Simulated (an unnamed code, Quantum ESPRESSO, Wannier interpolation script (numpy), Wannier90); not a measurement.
# CoO: intrinsic Hall effects, part 3 of 3

Aim: the intrinsic anomalous Hall and Nernst conductivities of CoO, and how far they are converged.

Quantum ESPRESSO and Wannier90; PBE, plane waves, spinors with spin–orbit coupling; Wannier interpolation.

So far. Step 2 (Self-consistent run): The run ends ferromagnetic, in the typed pattern.

## Step 9: Interpolation on dense meshes

Level of this step: Wannier interpolation of PBE plane-wave DFT on spinors with spin-orbit coupling, PseudoDojo norm-conserving fully relativistic potentials; rigid bands, intrinsic parts; majority spin along the axis (Wannier interpolation script (numpy)).

The Berry curvature peaks sharply where spin–orbit coupling splits states near the Fermi energy, so the sum is repeated on finer meshes, and a temperature smooths the occupation step.

A script takes Wannier90's subspace and gauge as they are, with no iterations of its own, and reads the exact spin matrices. Pairs of states closer than 0.02 eV are damped in the spin and orbital sums (the key broadening serves the optics alone). Meshes are rounded to multiples of the Wannier mesh, and the results are averaged over the point group, which imposes its zeros and equalities. Vectors are given as (σ_yz, σ_zx, σ_xy). The axis is that of the majority spin, which the programs print as a positive magnetization (up less down electrons); the magnetic moment of electrons points against their spin, so papers that count along it give the other sign.

Input file berry.in:

```
seed = w
model = wannier90
reduce_mesh = true
fermi_energy = 14.34788
temperature = 200
threads = 2
electrons = 15
moments = 0.000 -0.000 2.520  -0.000 -0.000 0.347
meshes = 30 30 30  60 60 60  90 90 90
outer_window = -6.16 35.76
frozen_window = -6.16 15.74
broadening = 0.2
plane = -0.5 -0.0 -0.5  1 0 0  0 0 1
plane_points = 61
node_window = 0.2
node_mesh = 14
```

Launch:

```sh
python berry.py berry.in
```

The program printed:

```text
Wannier interpolation of Berry-phase quantities

 bands 32, functions 20, k-points 216 (6 6 6), neighbours 12
 states in the outer window: 26 to 31; frozen: 16 to 19
 subspace: Omega_I = 11.6451 A^2 [...]; least singular value of the projections 3.51e-01; [...]; share on the trial orbitals 0.9919
 total spread 13.6260 A^2
   n      centre (A)                     spread (A^2)
   1    0.0000    0.0000    0.0000     1.6908
   2    0.0000    0.0000    0.0000     1.7465
   3    0.0000    0.0000    0.0000     0.4091
   4    0.0000    0.0000    0.0000     0.4496
   5    0.0000    0.0000    0.0000     0.4715
   6    0.0000    0.0000    0.0000     0.5367
[...]
sums are averaged over 16 operations of the point group (8 with time reversal)
 Fermi level of the model for 15 electrons at 200 K: 14.3480 eV (+0 meV from the typed one)
 model ready after 6 s

 anomalous Hall conductivity at the Fermi level (S/cm)
   mesh            T = 0: yz          zx          xy    |  T: yz          zx          xy       seconds   points summed
   30   30   30          0.0         0.0      -886.9  |         0.0         0.0      -825.5       9.9     27000
   60   60   60          0.0         0.0      -893.9  |         0.0         0.0      -826.4       7.9     22032
   90   90   90          0.0         0.0      -893.1  |         0.0         0.0      -825.2      22.6     62208
 mesh 30 30 30: spin Hall z:xy x:yz y:zx    -416.1      28.5      22.9; orbital    -945.9   -1054.3   -1070.2; Nernst   0.000   0.000   2.333
 mesh 60 60 60: spin Hall z:xy x:yz y:zx    -416.6      28.5      22.8; orbital    -945.9   -1054.2   -1070.7; Nernst   0.000   0.000   2.326
 mesh 90 90 90: spin Hall z:xy x:yz y:zx    -416.0      28.4      23.0; orbital    -946.0   -1054.2   -1070.7; Nernst   0.000   0.000   2.341
 largest part removed by the averaging on the shifted mesh 30 30 30 (noise of model and mesh): ahc 0, shc 0, ohc 4

 at the Fermi level, T = 200 K: states below 15.000, density of states 3.369 /eV a cell
 anomalous Nernst conductivity yz zx xy (A/(m K)):     0.000     0.000     2.341
 plasma energies xx yy zz (eV):    2.209    2.209    2.399
 spin moment of the model (muB):    0.000    0.000    2.986
 orbital moment about the atoms (muB):   0.0000   0.0000   0.2087
 spin Hall conductivity ((hbar/e) S/cm); rows current, columns field
   x         0.0        0.0        0.0
             0.0        0.0       28.4
             0.0      -23.0        0.0
   y         0.0        0.0      -28.4
             0.0        0.0        0.0
            23.0        0.0        0.0
   z         0.0     -416.0        0.0
           416.0        0.0        0.0
             0.0        0.0        0.0
 orbital (atom-centred) Hall conductivity ((hbar/e) S/cm); rows current, columns field
   x         0.0        0.0        0.0
             0.0        0.0    -1054.2
             0.0     1070.7        0.0
   y         0.0        0.0     1054.2
             0.0        0.0        0.0
         -1070.7        0.0        0.0
   z         0.0     -946.0        0.0
           946.0        0.0        0.0
             0.0        0.0        0.0
[...]
curvature map on 61 x 61 points: largest |Omega| x y z (A^2)      109.6      109.6      107.7

 touching points of neighbouring bands within 0.2 eV: 21 found (5 s; the search isn't exhaustive)
    k (fractional)              lower band  E-EF (eV)  Chern number
  -0.1178  -0.1178  -0.3822       15       0.104 line or unresolved
  -0.3822  -0.3822  -0.1178       15       0.104 line or unresolved
   0.1178   0.1178   0.3822       15       0.104 line or unresolved
   0.1472  -0.1472   0.2492       15      -0.061 line or unresolved
  -0.1472   0.1472   0.2492       15      -0.061 line or unresolved
   0.3822   0.3822   0.1178       15       0.104 line or unresolved
   0.2034  -0.2034  -0.0001       15      -0.195 line or unresolved
  -0.2034   0.2034  -0.0001       15      -0.195 line or unresolved
  -0.2138   0.2138  -0.2591       15      -0.033 line or unresolved
   0.2138  -0.2138  -0.2591       15      -0.033 line or unresolved
  -0.1516   0.1516  -0.2524       15      -0.051 line or unresolved
   0.1516  -0.1516  -0.2524       15      -0.051 line or unresolved
  -0.2250   0.2250   0.1252       15      -0.143 line or unresolved
   0.2250  -0.2250   0.1252       15      -0.143 line or unresolved
  -0.2621   0.2621  -0.1753       15      -0.027 line or unresolved
   0.2621  -0.2621  -0.1753       15      -0.027 line or unresolved
   0.1610  -0.1610   0.2576       15      -0.037 line or unresolved
  -0.1610   0.1610   0.2576       15      -0.037 line or unresolved
   0.0255   0.0258  -0.0258       17       0.051 line or unresolved
   0.2235  -0.2235   0.2551       15      -0.037 line or unresolved
  -0.2235   0.2235   0.2551       15      -0.037 line or unresolved

 done after 53 s
```

Wall time 54 s (2 threads of Arm Neoverse V2, shared host); peak memory 0.3 GiB; 98 s of CPU time.

The model follows the run's bands within 1.39 eV of the Fermi energy to 8.9 meV r.m.s. and 65 meV at worst, inside the 50 and 400 meV that were set as limits.

On the meshes from coarse to fine the Hall conductivity along the spin axis at 200 K reads -825, -826 and -825 S/cm. The last step changes it by under 1 %, so at the Fermi energy the sum has settled for this model.

On the meshes from coarse to fine the spin Hall component z:xy at 200 K reads -416, -417 and -416 (hbar/e) S/cm. The last step changes it by under 1 %, so at the Fermi energy the sum has settled for this model.

T = 200 K, mesh [90, 90, 90]; the frozen window ends at +1.4 eV, and values beyond are untested. The anomalous Hall conductivity, xy by shift of the Fermi energy, zero at the neutral filling:

| shift of the Fermi energy (eV) | anomalous Hall conductivity, xy (S/cm) |
| --- | --- |
| -1.50 | -18.8 |
| -1.25 | 0.4 |
| -1.00 | 68.8 |
| -0.75 | -26.9 |
| -0.50 | 14.1 |
| -0.25 | 131 |
| 0.00 | -825 |
| 0.25 | 5.6 |
| 0.50 | 28.3 |
| 0.75 | 43.6 |
| 1.00 | 82.2 |
| 1.25 | 68.7 |
| 1.50 | 86.5 |

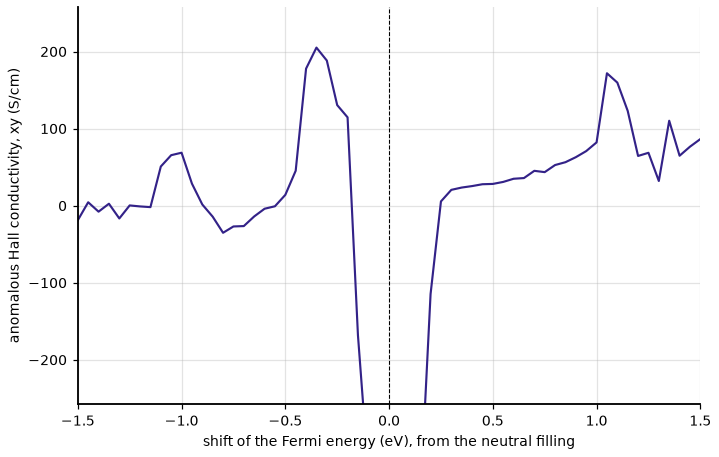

Anomalous Hall conductivity, xy against shift of the Fermi energy.

T = 200 K, mesh [90, 90, 90]; the frozen window ends at +1.4 eV, and values beyond are untested. Anomalous Nernst conductivity, xy against shift of the Fermi energy, zero at the neutral filling:

| shift of the Fermi energy (eV) | anomalous Nernst conductivity, xy (A/(m K)) |
| --- | --- |
| -1.4 | 0.0340 |
| -1.2 | -0.105 |
| -1.0 | 0.325 |
| -0.8 | -0.011 |
| -0.6 | -0.0640 |
| -0.4 | -1.38 |
| -0.2 | 1.16 |
| 0.0 | 2.34 |
| 0.2 | -2.16 |
| 0.4 | -0.013 |
| 0.6 | -0.0580 |
| 0.8 | 0.015 |
| 1.0 | -0.25 |
| 1.2 | 0.152 |
| 1.4 | -0.289 |

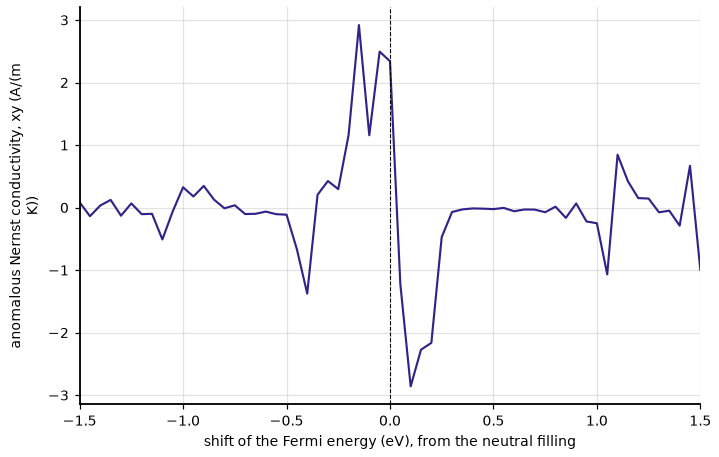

Anomalous Nernst conductivity, xy, plotted against shift of the Fermi energy.

Bands and moments of 0 K. Table of anomalous Nernst conductivity, xy by T:

| T (K) | anomalous Nernst conductivity, xy (A/(m K)) |
| --- | --- |
| 50 | 0.881 |
| 100 | 1.69 |
| 150 | 2.15 |
| 200 | 2.34 |
| 300 | 2.32 |
| 400 | 2.13 |
| 500 | 1.93 |

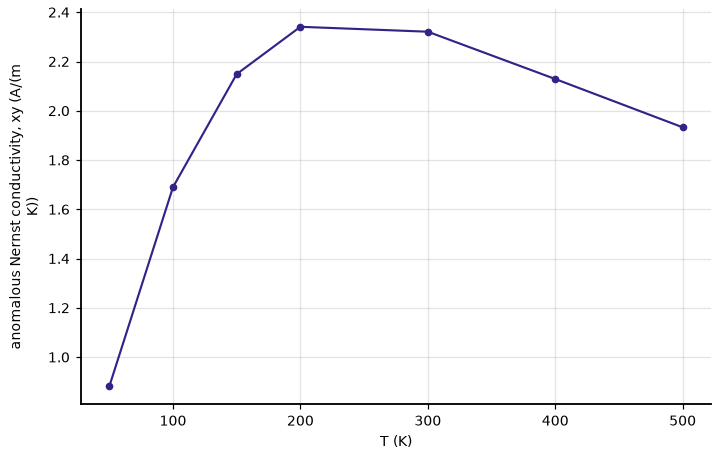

Anomalous Nernst conductivity, xy, plotted against T.

T = 200 K, mesh [90, 90, 90]; the frozen window ends at +1.4 eV, and values beyond are untested. Table of spin Hall conductivity, z:xy by shift of the Fermi energy, zero at the neutral filling:

| shift of the Fermi energy (eV) | spin Hall conductivity, z:xy ((hbar/e) S/cm) |
| --- | --- |
| -1.4 | -26.6 |
| -1.2 | -18.6 |
| -1.0 | 32.5 |
| -0.8 | 6.5 |
| -0.6 | -5.30 |
| -0.4 | 51.2 |
| -0.2 | -60.1 |
| 0.0 | -416 |
| 0.2 | -64 |
| 0.4 | 6.7 |
| 0.6 | 10.3 |
| 0.8 | 17 |
| 1.0 | 27 |
| 1.2 | 15.0 |
| 1.4 | 0.1 |

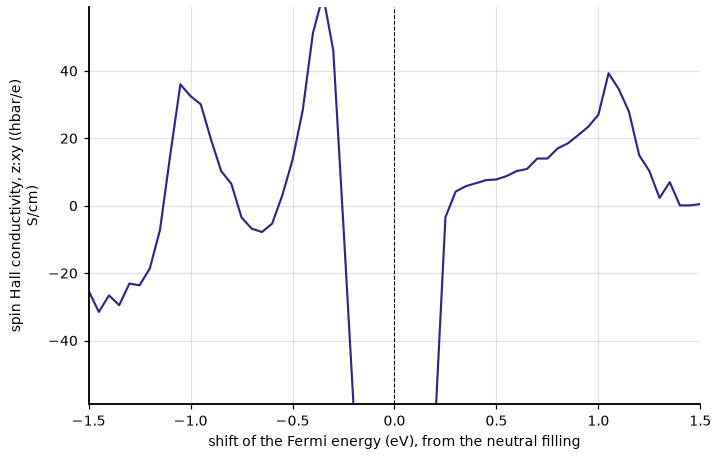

Spin Hall conductivity, z:xy against shift of the Fermi energy.

The orbital current is built from atom-centred L of all projected shells; its size, and at times its sign, hang on that choice and on the model.

T = 200 K, mesh [90, 90, 90]; the frozen window ends at +1.4 eV, and values beyond are untested. Table of orbital Hall conductivity, z:xy by shift of the Fermi energy, zero at the neutral filling:

| shift of the Fermi energy (eV) | orbital Hall conductivity, z:xy ((hbar/e) S/cm) |
| --- | --- |
| -1.50 | -45.5 |
| -1.25 | -75.9 |
| -1.00 | 44.3 |
| -0.75 | 40.1 |
| -0.50 | -114 |
| -0.25 | -359 |
| 0.00 | -946 |
| 0.25 | -744 |
| 0.50 | -675 |
| 0.75 | -643 |
| 1.00 | -702 |
| 1.25 | -350 |
| 1.50 | -190 |

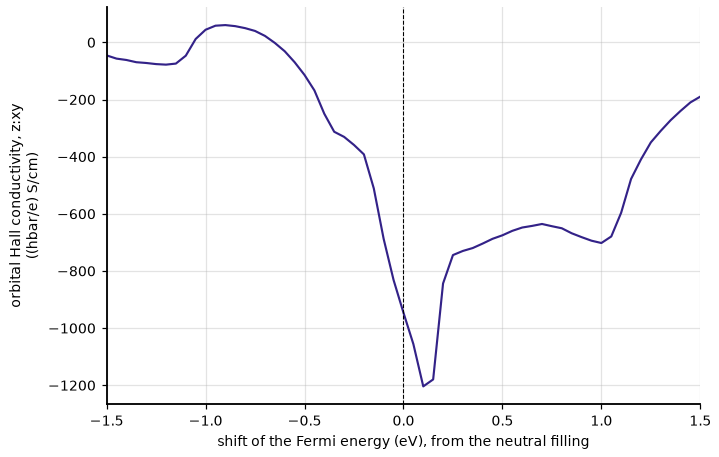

Orbital Hall conductivity, z:xy, plotted against shift of the Fermi energy.

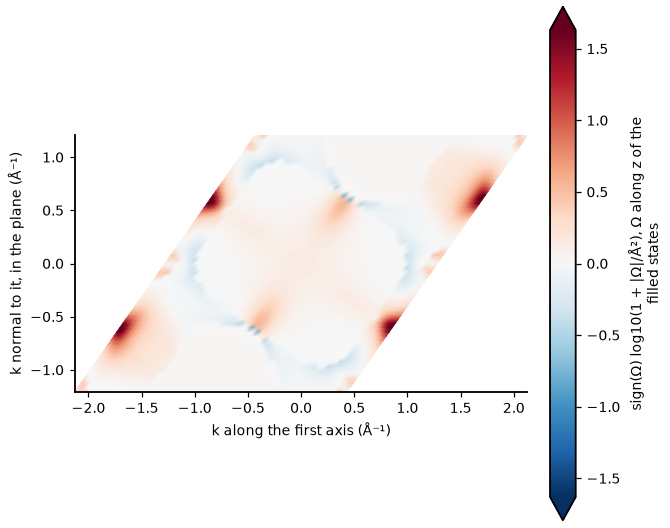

Sign(Ω) log10(1 + |Ω|/Å²), Ω along z of the filled states over k along [1.0, 0.0, 0.0] and k along [0.0, 0.0, 1.0].

Touching points found near the Fermi energy:

| k1 | k2 | k3 | lower band of the model | E - EF (eV) | Chern number (0: line or unresolved) |
| --- | --- | --- | --- | --- | --- |
| -0.1178 | -0.1178 | -0.3822 | 15 | 0.104 | 0 |
| -0.3822 | -0.3822 | -0.1178 | 15 | 0.104 | 0 |
| 0.1178 | 0.1178 | 0.3822 | 15 | 0.104 | 0 |
| 0.1472 | -0.1472 | 0.2492 | 15 | -0.061 | 0 |
| -0.1472 | 0.1472 | 0.2492 | 15 | -0.061 | 0 |
| 0.3822 | 0.3822 | 0.1178 | 15 | 0.104 | 0 |
| 0.2034 | -0.2034 | -1.00e-4 | 15 | -0.195 | 0 |
| -0.2034 | 0.2034 | -1.00e-4 | 15 | -0.195 | 0 |
| -0.2138 | 0.2138 | -0.2591 | 15 | -0.033 | 0 |
| 0.2138 | -0.2138 | -0.2591 | 15 | -0.033 | 0 |
| -0.1516 | 0.1516 | -0.2524 | 15 | -0.051 | 0 |
| 0.1516 | -0.1516 | -0.2524 | 15 | -0.051 | 0 |
| -0.225 | 0.225 | 0.1252 | 15 | -0.143 | 0 |
| 0.225 | -0.225 | 0.1252 | 15 | -0.143 | 0 |
| -0.2621 | 0.2621 | -0.1753 | 15 | -0.027 | 0 |
| 0.2621 | -0.2621 | -0.1753 | 15 | -0.027 | 0 |
| 0.161 | -0.161 | 0.2576 | 15 | -0.037 | 0 |
| -0.161 | 0.161 | 0.2576 | 15 | -0.037 | 0 |
| 0.0255 | 0.0258 | -0.0258 | 17 | 0.051 | 0 |
| 0.2235 | -0.2235 | 0.2551 | 15 | -0.037 | 0 |
| -0.2235 | 0.2235 | 0.2551 | 15 | -0.037 | 0 |

## Step 10: Spin Hall conductivity by postw90

postw90 gives one component by its own formula, as a check of size and sign.

Input file w.win:

```
(the same file with)
berry = true
berry_task = shc
shc_method = qiao
berry_kmesh = 24 24 24
shc_alpha = 1
shc_beta = 2
shc_gamma = 3
kubo_adpt_smr = false
kubo_smr_fixed_en_width = 0.1
fermi_energy_min = 13.3479
fermi_energy_max = 15.3479
fermi_energy_step = 0.1
```

Launch:

```sh
OMP_NUM_THREADS=1 mpirun -n 2 postw90.x w > shc.out
```

The program printed:

```text
[excerpt: banners, tables of k-points and intermediate centres left out]
                                    SYSTEM
                                    ------
                              Lattice Vectors (Ang)
                    a_1    -1.508000   1.508000   2.107248
                    a_2     1.508000  -1.508000   2.107248
                    a_3     1.508000   1.508000  -2.107248
                   Unit Cell Volume:      19.16806  (Ang^3)
                        Reciprocal-Space Vectors (Ang^-1)
                    b_1     0.000000   2.083284   1.490851
                    b_2     2.083284   0.000000   1.490851
                    b_3     2.083284   2.083284  -0.000000
 *----------------------------------------------------------------------------*
 |   Site       Fractional Coordinate          Cartesian Coordinate (Ang)     |
 +----------------------------------------------------------------------------+
 | co   1   0.00000   0.00000   0.00000   |    0.00000   0.00000   0.00000    |
 | o    1   0.50000   0.50000  -0.00000   |    0.00000   0.00000   2.10725    |
 *----------------------------------------------------------------------------*
 *-------------------------------- POSTW90 -----------------------------------*
 |  Number of Wannier Functions               :                20             |
 |  Number of electrons per state             :                 1             |
 |  Scissor shift applied to conduction bands :             0.000             |
 |  Number of valence bands                   :       not defined             |
 |  Fermi energy     :      21 steps from   13.348 to   15.348 eV             |
 |  Output verbosity (1=low, 5=high)          :                 1             |
 |  Timing Level (1=low, 5=high)              :                 1             |
[... cut ...]
 +----------------------------------------------------------------------------+
 | Completeness relation is fully satisfied [Eq. (B1), PRB 56, 12847 (1997)]  |
 +----------------------------------------------------------------------------+
 |                  b_k Vectors (Ang^-1) and Weights (Ang^2)                  |
 |                  ----------------------------------------                  |
 |            No.         b_k(x)      b_k(y)      b_k(z)        w_b           |
 |            ---        --------------------------------     --------        |
 +----------------------------------------------------------------------------+
 |                           b_k Directions (Ang^-1)                          |
 |                           -----------------------                          |
 |            No.           x           y           z                         |
 |            ---        --------------------------------                     |
 +----------------------------------------------------------------------------+
 Reading restart information from file w.chk :
 written on   at 21:00:59 ... done
 Reading overlaps from w.mmn in get_AA_R
 Reading spin matrices from w.spn in get_SS_R : Created
 Reading spin matrices from w.spn in get_SHC_R : Created
 Reading overlaps from w.mmn in get_SHC_R
 Properties calculated in module  b e r r y
   * Spin Hall Conductivity
     Qiao's SHC (Phys.Rev.B 98.214402)
     Fermi energy scan
 Calculation started
 Interpolation grid: 24 24 24
 Using fixed smearing
       fixed smearing width    0.100 eV
 Output data files related to Spin Hall conductivity:
   * w-shc-fermiscan.dat
 All done: postw90 exiting
```

T = 0 K, mesh [24, 24, 24]; the frozen window ends at +1.4 eV, and values beyond are untested. Spin Hall conductivity, z:xy against shift of the Fermi energy, zero at the Fermi energy typed for the model:

| shift of the Fermi energy (eV) | spin Hall conductivity, z:xy ((hbar/e) S/cm) |
| --- | --- |
| -1.000 | -3.4 |
| -0.900 | 4.1 |
| -0.800 | 37.5 |
| -0.700 | -33.3 |
| -0.600 | -26.2 |
| -0.500 | -35.1 |
| -0.400 | 6.7 |
| -0.300 | -50.8 |
| -0.200 | -61 |
| -0.100 | -146 |
| 0.000 | -290 |
| 0.100 | -268 |
| 0.200 | -18 |
| 0.300 | -0.3 |
| 0.400 | 2.7 |
| 0.500 | 3.4 |
| 0.600 | 4.9 |
| 0.700 | 7.6 |
| 0.800 | 8.5 |
| 0.900 | 13.2 |
| 1.000 | 14.5 |

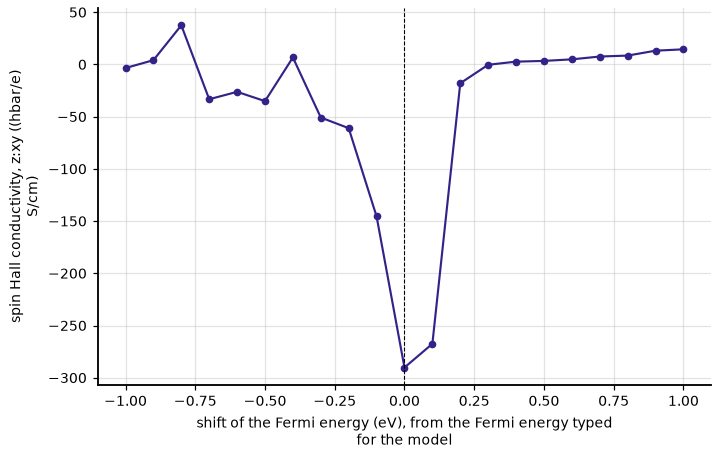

Spin Hall conductivity, z:xy, plotted against shift of the Fermi energy.

The scan is centred on the Fermi energy typed for the model. At zero temperature and on this coarse mesh it is a rough check: at zero shift it gives -290, and the dense sum at 200 K gave -416 for this component. The two also damp close pairs of states differently (0.1 and 0.02 eV), which matters where spin–orbit splittings are that small.

## Step 11: By hand

The volume an atom is 9.58 Å³, and its cube root, d = 2.12 Å, serves as a length scale. One conductance quantum over that length gives (e²/h)/d = 3.874×10⁻⁵ S / 2.12×10⁻⁸ cm = 1827 S/cm. The computed -825 S/cm is -0.45 of that. For a sample with a resistivity of 50 μΩ cm (σ = 2×10⁴ S/cm, a value assumed for the example) the Hall angle would be -825/20000 = -4.1 %.

## Step 12: Summary of results

```yaml
state: ferromagnetic
anomalous_hall_conductivity_at_200_k_yz_zx_xy: 0, 0, -825 S/cm
anomalous_nernst_conductivity_at_200_k_yz_zx_xy: 0, 0, 2.34 A/(m K)
spin_hall_conductivity_z_xy_spin_current_field_at_200_k: -416 (hbar/e) S/cm
wannier_functions: 20, miss along the path 8.9 meV r.m.s. near the Fermi energy
```

What this shows: At 200 K the intrinsic Hall conductivity along the spin axis is -825 S/cm. The spin Hall conductivity z:xy is -416 (hbar/e) S/cm, a sizeable value. Within ±1.0 eV this spin Hall component is largest in size, about -451, with the Fermi energy shifted by 0.05 eV, and it changes sign in that range; away from zero shift the mesh wasn't checked. A shift of the Fermi energy by ±0.1 eV moves the largest component between -893 and -347 S/cm, so doping, disorder or another functional can change it much. The Nernst value follows the slope of the Hall curve: the Mott formula on that slope gives 1.9 A/(m K) against 2.3 from the full integral. The curvature on the map reaches about 108 Å². In the results only the spin Hall component with the spin along the moments is given; where spin–orbit splittings are small, it also hangs on the damping of close pairs (0.02 eV here). Only the intrinsic part is computed; wherever there are carriers, scattering adds side-jump and skew parts of either sign. The typed magnetic state was kept; it was not shown to be the lowest, and a real sample may order otherwise. Without a Hubbard U, semilocal functionals describe the d shells of such compounds poorly.

[Logs and program files are shortened in this print: banners, set-up blocks, solver, clock and traceback lines can be left out without a mark of their own.]

[Logs are printed without paths, hosts, clocks, repeated set-up lines and the standing remarks that a program may print on its own settings, such as how far it seeks lower states.]

[Hosts, paths, dates, database ids (printed as entryN), source tags and the programs' standing remarks are cut or masked in the printed files.]

[Where a cell is said to come from a database of computed structures, the database is the Materials Project.]

[Lattice constants of own cells that a recipe calls measured were typed without a cited source.]

[This study's Quantum ESPRESSO runs used version 7.5.]
